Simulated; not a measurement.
# λ, α²F and ρ(T) of TiB2 (P6/mmm)

How good a conductor is TiB2 (P6/mmm) when only phonons scatter, and how much computing does the answer need?

Main program and level: unnamed code; DFT PBE, scalar-relativistic, plane waves, PAW; PAW set soft_1.

## 1. Starting point

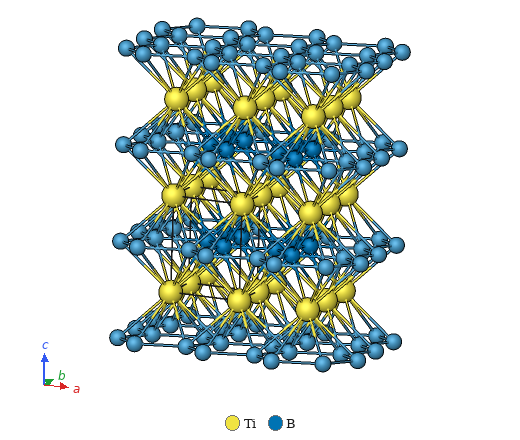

The cell as given, slightly off an axis (titanium yellow, boron blue). 2×2×2 cells are drawn. Some periodic images of atoms are drawn too.

## 2. Relaxation

The structure is brought to rest under this functional.

Contents of input.yaml:

```yaml
crystal:
  lattice:
    - [3.0292, 0.0, 0.0]
    - [-1.5146, 2.6233641531, 0.0]
    - [0.0, 0.0, 3.2284]
  atoms:
    - { symbol: Ti, position: [0.0, 0.0, 0.0] }
    - { symbol: B, position: [0.3333333333, 0.6666666667, 0.5] }
    - { symbol: B, position: [0.6666666667, 0.3333333333, 0.5] }
kpoints:
  mp_grid: { grid: [12, 12, 10] }
hamiltonian:
  xc: pbe
  pseudopotentials: { kind: paw, paw: { folder: soft_1 } }
scf:
  occupations: { method: gaussian, width: 0.1 }
output:
  forces: true
  stress: true
  eigenvalues: true
relax:
  adjacent_minimum: "off"
  f_tol: 0.005
  max_steps: 80
  cell: { stress_tol: 0.05 }
```

Command:

```bash
> dft run input.yaml --threads 16 --pin off --max-ram 92160MiB --backend cuda --events-out ev --progress --plain --runs-dir out --max-vram 78GiB
```

Numbers of over 12 decimals in the logs are rounded to 6 here.

Log:

```text
Engine: dft, aarch64-unknown-linux-gnu
Pseudopotentials: kind: paw
Pseudopotential: Ti, paw, valence charge 12, recommended cutoff 420 eV (normal), soft_1/Ti.paw
Pseudopotential: B, paw, valence charge 3, recommended cutoff 420 eV (normal), soft_1/B.paw
Functional definition: PBE
  parameter kappa = 0.804
  parameter beta = 0.066725
  exchange = pbe_x(kappa = kappa, mu = beta*pi^2/3)
  correlation = pbe_c(beta = beta)
[...]
Crystal: 3 atoms, lattice volume = 25.655 Å³
Basis set: ecut = 420 eV, 503 PW (Γ), exchange–correlation on 48×48×48 points (8 copies of the dense FFT grid, shifted against one another)
Bands: 13, of which v1, the nominal top of the filled ones, is band 9 counted from 1 (8 counted from 0)
Symmetry: 24 space group operations
Space group: P6/mmm (ITA 191), of the structure as read, at distance tolerance 2.9e-5 Å
k-points: 114 of 1440
Non-local potential: Ti, projectors of the file, l = 0: 3, l = 1: 2, l = 2: 3, l = 3: 1
Non-local potential: B, projectors of the file, l = 0: 2, l = 1: 2, l = 2: 1
PAW form: soft (Blöchl's): semilocal exchange-correlation on the pseudo side does not see the compensation charge
PAW one-centre angular grid: Ti, 590 points (default); XC on 64 Gauss nodes
PAW one-centre angular grid: B, 110 points (default); XC on 64 Gauss nodes
Initial density: superposition of atomic densities (chi_scale 0.1, normalization cell, long waves kept (reshape's long-wave potential 0.00 eV rms))
Initial wavefunctions: pseudopotential atomic-orbital guess
[...]
Functional: x = pbe(κ = 0.804, μ = 0.219515), c = pbe(β = 0.066725)
SCF iter   1: F=—  HF=-2815.930374 eV  |F-HF|=—  |Δ(HF+E_count)|=         —  Δρ=1.07e-1  dr2=4.76e0  ethr=3.10e-3  ⟨swp⟩=4.5  Hψ=7048  notcnv=0
preconditioner: auto → none  [metal: Δε(μ)=0.034 eV  Ē_g=9.448 eV  σ=0.100 eV  W_gap=0.19  n_scr=8 (ndim 8)  ℏωp=23.2 eV  f_vac=0.000  D(μ)=0.43/eV (n_scr^D=0)  sad-step TF]
SCF iter   2: F=—  HF=-2815.257179 eV  |F-HF|=—  |Δ(HF+E_count)|=   6.73e-1  Δρ=7.10e-2  dr2=2.24e0  ethr=3.10e-3  ⟨swp⟩=2.0  Hψ=2842  notcnv=0
[...]
SCF iter   7: F=-2814.698260 eV  HF=-2814.698260 eV  |F-HF|=2.36e-8  |Δ(HF+E_count)|=   5.69e-8  Δρ=9.58e-6  dr2=2.39e-8  ethr=5.56e-10  ⟨swp⟩=5.0  Hψ=7785  notcnv=0
SCF 1 converged in 7 iterations: F = -2814.698260 eV  dr2 = 2.39e-8
  greatest PAW one-centre occupation: 0.999 electrons in one spin orbital (limit 2), on the Ti atom at site 0 (counted from 0), in its partial waves of l = 0
relax step   1: F+E_penalty+E_count = -2814.69825995 eV  Δ(F+E_penalty+E_count) = +0.000e0 eV  max|allowed force component| = 4.318e-16 eV/Å  Δτ_max = 0.0000 Å  P = +0.206 GPa  Ω = 25.655 Å³  (7 SCF iters, dr2 threshold 1.00e-7 eV, accepted)
[...]
Crystal: 3 atoms, lattice volume = 25.659 Å³
[...]
iter 1 solved again at ethr=1.90e-7 eV; its pass at ethr=3.10e-3 eV (dr2=3.43e-5 eV) is discarded
SCF iter   1: F=—  HF=-2814.698377 eV  |F-HF|=—  |Δ(HF+E_count)|=         —  Δρ=3.38e-4  dr2=3.64e-5  ethr=1.90e-7  ⟨swp⟩=2.1  Hψ=9325  notcnv=0
preconditioner: auto → none  [metal: Δε(μ)=0.006 eV  Ē_g=8.087 eV  σ=0.100 eV  W_gap=0.04  n_scr=8 (ndim 8)  ℏωp=23.2 eV  f_vac=0.000  D(μ)=0.51/eV (n_scr^D=0)]
SCF iter   2: F=—  HF=-2814.698354 eV  |F-HF|=—  |Δ(HF+E_count)|=   2.34e-5  Δρ=1.20e-4  dr2=4.57e-6  ethr=1.90e-7  ⟨swp⟩=1.7  Hψ=1629  notcnv=0
[...]
SCF iter   6: F=-2814.698353 eV  HF=-2814.698353 eV  |F-HF|=0.00e0  |Δ(HF+E_count)|=  2.14e-11  Δρ=5.42e-8  dr2=6.48e-13  ethr=1.00e-12  ⟨swp⟩=1.1  Hψ=4339  notcnv=0
SCF 2 converged in 6 iterations: F = -2814.698353 eV  dr2 = 6.48e-13
relax step   2: F+E_penalty+E_count = -2814.69835283 eV  Δ(F+E_penalty+E_count) = -9.287e-5 eV  max|allowed force component| = 2.714e-16 eV/Å  Δτ_max = 0.0000 Å  P = +0.084 GPa  Ω = 25.659 Å³  energy of the carried Pulay correction = -7.684e-6 eV  (6 SCF iters, dr2 threshold 3.00e-7 eV, accepted)
[...]
Crystal: 3 atoms, lattice volume = 25.665 Å³
[...]
iter 1 solved again at ethr=3.62e-9 eV; its pass at ethr=3.10e-3 eV (dr2=6.52e-7 eV) is discarded
[...]
SCF iter   7: F=-2814.698350 eV  HF=-2814.698350 eV  |F-HF|=4.55e-13  |Δ(HF+E_count)|=  4.55e-13  Δρ=8.34e-10  dr2=1.70e-16  ethr=1.00e-12  ⟨swp⟩=1.0  Hψ=3420  notcnv=0
SCF 3 converged in 7 iterations: F = -2814.698350 eV  dr2 = 1.70e-16
relax step   3: F+E_penalty+E_count = -2814.69834950 eV  Δ(F+E_penalty+E_count) = +3.325e-6 eV  max|allowed force component| = 6.291e-16 eV/Å  Δτ_max = 0.0000 Å  P = +0.031 GPa  Ω = 25.665 Å³  energy of the carried Pulay correction = -1.333e-5 eV  (7 SCF iters, dr2 threshold 2.95e-8 eV, accepted)
[...]
iter 1 solved again at ethr=1.13e-9 eV; its pass at ethr=3.10e-3 eV (dr2=2.03e-7 eV) is discarded
SCF iter   1: F=—  HF=-2814.698378 eV  |F-HF|=—  |Δ(HF+E_count)|=         —  Δρ=4.33e-6  dr2=5.97e-10  ethr=1.13e-9  ⟨swp⟩=3.1  Hψ=11661  notcnv=0
SCF iter   2: F=—  HF=-2814.698363 eV  |F-HF|=—  |Δ(HF+E_count)|=   1.48e-5  Δρ=2.23e-6  dr2=1.54e-10  ethr=3.32e-12  ⟨swp⟩=2.0  Hψ=2514  notcnv=0
iter 3 did not close the SCF: its close was put off for the readings that it lacked (scf_convergence_deferred on its scf_iter line)
SCF iter   3: F=-2814.698363 eV  HF=-2814.698363 eV  |F-HF|=9.09e-13  |Δ(HF+E_count)|=  6.32e-10  Δρ=2.12e-7  dr2=4.82e-12  ethr=1.00e-12  ⟨swp⟩=2.1  Hψ=2135  notcnv=0
[...]
iter 6 did not close the SCF: its close was put off for the readings that it lacked (scf_convergence_deferred on its scf_iter line)
SCF iter   6: F=-2814.698363 eV  HF=-2814.698363 eV  |F-HF|=4.55e-13  |Δ(HF+E_count)|=  4.55e-13  Δρ=2.62e-9  dr2=5.54e-16  ethr=1.00e-12  ⟨swp⟩=1.0  Hψ=1482  notcnv=0
SCF iter   7: F=-2814.698363 eV  HF=-2814.698363 eV  |F-HF|=0.00e0  |Δ(HF+E_count)|=  4.55e-13  Δρ=1.78e-10  dr2=6.13e-18  ethr=1.00e-12  ⟨swp⟩=1.6  Hψ=3563  notcnv=0
SCF 4 converged in 7 iterations: F = -2814.698363 eV  dr2 = 6.13e-18
relax step   4: F+E_penalty+E_count = -2814.69836280 eV  Δ(F+E_penalty+E_count) = -1.330e-5 eV  max|allowed force component| = 6.106e-16 eV/Å  Δτ_max = 0.0000 Å  P = +0.032 GPa  Ω = 25.665 Å³  stress off target by 3.18e-2 GPa  SCF on the basis re-selected at this cell (its energy is not comparable with the rows above)  (7 SCF iters)
basis re-selected at this cell: Δ(F+E_penalty+E_count) = -1.330e-5 eV, ΔP = +0.001 GPa vs the last step (what re-selecting the basis moved, of the pressure what is left beyond the Pulay correction that the steps carried, after the strain that the cell walked since its last selection, with what the two solves' SCF thresholds leave and, on support functions, any second-order correction that the steps lacked; it is no m [...]
SCF converged after 7 iterations
Free energy (F): -2814.698363 eV
Harris-Foulkes:  -2814.698363 eV  (|F-HF|=0.00e0)
Internal energy: -2814.695822 eV  (E = F + TS)
E sigma→0 (E₀):  -2814.697092 eV
Entropy (-TS):   -0.002541 eV (-0.847 meV/atom)
Fermi energy:    15.118502 eV
--- Per-component energies (eV) ---
  E_band       = -95.006780
  E_kinetic    = 383.447146
  E_local      = -840.706474  (includes V_loc(G=0)·N_el)
  E_nonlocal   = 75.628363
  E_hartree    = 345.638771
  E_xc         = -184.501681
  E_vxc        = -226.400439  (∫ρ·V_xc dr)
  E_paw        = -1198.196213  (= ΣΔE_a)
  E_vpaw       = -178.252842  (= ΣTr[D̂ρ^β])
  E_aug_tail   = -0.000076  (compensation charges beyond the density's cutoff)
  E_ewald      = -1396.005658
  E_smearing   = -0.002541  (= −TS)
  E_closure    = -0.000000  (closes the sum)
  Σ components = -2814.698363   (vs F -2814.698363, Δ=0.00e0)
--- Forces (eV/Å), atoms counted from 1 ---
  atom   1  Ti     0.00000000     0.00000000     0.00000000
  atom   2  B     -0.00000000     0.00000000    -0.00000000
  atom   3  B      0.00000000    -0.00000000     0.00000000
  max |Σ_I F_I| component: 5.55e-17 eV/Å
--- Stress (GPa, compression-positive) ---
        0.031597       0.000000      -0.000000
        0.000000       0.031597       0.000000
       -0.000000       0.000000       0.031759
  P = ⅓ Tr σ = 0.0317 GPa (0.317 kbar)
--- Band table (eV; the first three rows and the last of 114) ---
  k-point 0: bands = [... 5 lower, 12.4758, 12.4758, 12.7911, 12.9878, 16.9930, 16.9930, 18.7585, 18.7585]
  k-point 1: bands = [... 5 lower, 11.5910, 12.5817, 12.5817, 14.0490, 16.6642, 16.6642, 18.5283, 18.5283]
  k-point 2: bands = [... 5 lower, 10.2379, 12.8948, 12.8948, 15.0516, 16.0189, 16.0189, 17.9042, 17.9042]
  k-point 113: bands = [... 5 lower, 6.5269, 9.3774, 11.9263, 11.9263, 17.6190, 19.3402, 19.3402, 19.5908]
--- Relaxed structure (3 steps of the walk, 3 accepted, 1 SCFs on fresh bases) ---
  F+E_penalty+E_count = -2814.69836280 eV   max|allowed force component| = 6.106e-16 eV/Å   (the final SCF, on the basis selected at the relaxed cell)
  cell:  # Å, volume = 25.6650 Å³
    - [3.031710, 0.0, 0]
    - [-1.515855, 2.625538, 0]
    - [0, 0, 3.224299]
  atoms:
    - { symbol: Ti, position: [0, 0, 0] }
    - { symbol: B, position: [0.333333, 0.666667, 0.5] }
    - { symbol: B, position: [0.666667, 0.333333, 0.5] }
```

Wall time 3.8 s (1 × NVIDIA GB200 with 16 threads of Arm Neoverse V2, shared host); peak memory 1.1 GiB.

Step by step:

| step | energy less that of the first step (eV) | largest force component (eV/Å) | pressure (GPa) | volume (Å³) |
| --- | --- | --- | --- | --- |
| 1 | 0.0000 | 0.0000 | 0.21 | 25.66 |
| 2 | -0.0001 | 0.0000 | 0.08 | 25.66 |
| 3 | -0.0001 | 0.0000 | 0.03 | 25.67 |
| 4* | -0.0001 | 0.0000 | 0.03 | 25.67 |

Relaxation steps marked * repeat the geometry before them on a plane-wave basis chosen anew for their cell, so energy and pressure can jump there.

The run keeps the 24 symmetry operations that it works with, so distortions that break them were not tested.

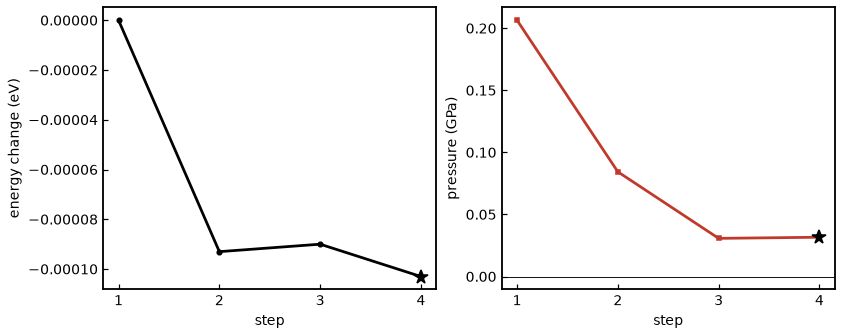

Energy and pressure along the relaxation. Stars mark steps on a basis chosen anew.

| conventional cell, symmetrised | before | after | change |
| --- | --- | --- | --- |
| a (Å) | 3.029 | 3.032 | +0.1 % |
| b (Å) | 3.029 | 3.032 | +0.1 % |
| c (Å) | 3.228 | 3.224 | -0.1 % |
| volume (Å³/atom) | 8.55 | 8.56 | +0.0 % |

The relaxed structure:

```xyz
3
Lattice="3.0317 0.0000 0.0000 -1.5159 2.6255 0.0000 0.0000 0.0000 3.2243" Properties=species:S:1:pos:R:3 pbc="T T T"
Ti    0.0000    0.0000    0.0000
B     0.0000    1.7504    1.6121
B     1.5159    0.8752    1.6121
```

This step gave:

```yaml
pressure: 0.03165 GPa
volume_per_atom: 8.555 Å³/atom
metallic_on_mesh: yes
gap_on_the_k_mesh: 0 eV
```

The largest force is now zero by symmetry and the largest stress component 0.032 GPa.

## 3. Relaxing tightly for phonons

No force is left; the cell is relaxed once more with another smearing and tight thresholds.

input.yaml, the sections that differ from step 2:

```yaml
crystal:
  lattice:
    - [3.0317103221, 0.0, 0.0]
    - [-1.5158551611, 2.6255381559, 0.0]
    - [0.0, 0.0, 3.2242994752]
  atoms:
    - { symbol: Ti, position: [0.0, 0.0, 0.0] }
    - { symbol: B, position: [0.3333333333, 0.6666666667, 0.5] }
    - { symbol: B, position: [0.6666666667, 0.3333333333, 0.5] }
kpoints:
  mp_grid: { grid: [12, 12, 8] }
scf:
  occupations: { method: methfessel_paxton, width: 0.2 }
relax:
  adjacent_minimum: "off"
  f_tol: 0.001
  max_steps: 60
  cell: { stress_tol: 0.01 }
# hamiltonian, output: as in step 2
```

Log:

```text
[the first part of the log is left out]
  E_vxc        = -226.397079  (∫ρ·V_xc dr)
  E_paw        = -1198.193380  (= ΣΔE_a)
  E_vpaw       = -178.248396  (= ΣTr[D̂ρ^β])
  E_aug_tail   = -0.000076  (compensation charges beyond the density's cutoff)
  E_ewald      = -1395.923924
  E_smearing   = -0.000125  (= −TS)
  E_closure    = -0.000000  (closes the sum)
  Σ components = -2814.696883   (vs F -2814.696883, Δ=0.00e0)
[...]
--- Stress (GPa, compression-positive) ---
       -0.000530       0.000000       0.000000
        0.000000      -0.000530       0.000000
        0.000000       0.000000       0.000470
  P = ⅓ Tr σ = -0.0002 GPa (-0.002 kbar)
--- Band table (eV; the first three rows and the last of 95) ---
[...]
--- Relaxed structure (3 steps of the walk, 3 accepted, 1 SCFs on fresh bases) ---
[...]
cell:  # Å, volume = 25.6695 Å³
    - [3.031297, 2.8863556765685245e-11, 0.0]
    - [-1.515648, 2.625180, 0.0]
    - [0.0, 0.0, 3.225742]
  atoms:
    - { symbol: Ti, position: [0, 0, 0.0] }
    - { symbol: B, position: [0.333333, 0.666667, 0.5] }
    - { symbol: B, position: [0.666667, 0.333333, 0.5] }
```

The job ended after 4 s (1 × NVIDIA GB200 with 16 threads; peak memory 1 GiB).

Little changed from the start: no atom moved by 0.005 Å and no cell edge by 0.1 %.

This step gave:

```
pressure        : -1.97e-4 GPa
volume per atom : 8.556 Å³/atom
```

The largest force is now zero by symmetry and the largest stress component 5.3e-4 GPa, small enough for phonons.

[end of part 1 of 3]

[Logs are printed without paths, hosts, clocks, repeated set-up lines and the standing remarks that a program may print on its own settings, such as how far it seeks lower states.]

[Hosts, paths, dates, database ids (printed as entryN), source tags and the programs' standing remarks are cut or masked in the printed files.]
